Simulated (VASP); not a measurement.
# Electron bands of Hf₂SnC, by element

Hf₂SnC in the hexagonal space group P6₃/mmc, a = 3.236 Å and c = 14.021 Å. Computed with PBEsol in VASP (10 × 10 × 2 k-points). The size of the dots shows how much of each state lies on each element, as shares of the weight projected on atoms.

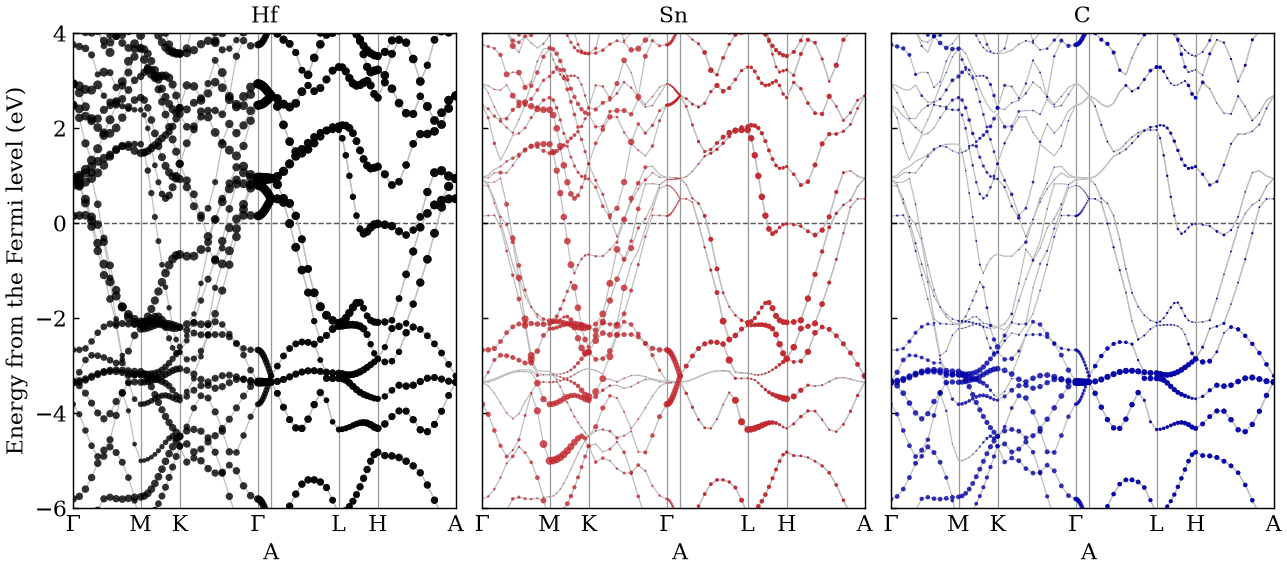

Within 0.3 eV of the Fermi level the states on these lines have 80 % of their weight on Hf, 15 % on Sn and 5 % on C. No spin–orbit coupling is included, which for Hf and Sn changes the bands noticeably. The structure is taken as given: this run doesn't tell whether it is the form that the compound takes at room conditions.

Measured cost: 89 s on 8 MPI ranks of Intel Xeon 6975P-C (Granite Rapids), shared host (VASP, SCF and bands, PBEsol, Hf2SnC, 8 atoms, k-mesh 10×10×2, cutoff 520 eV).
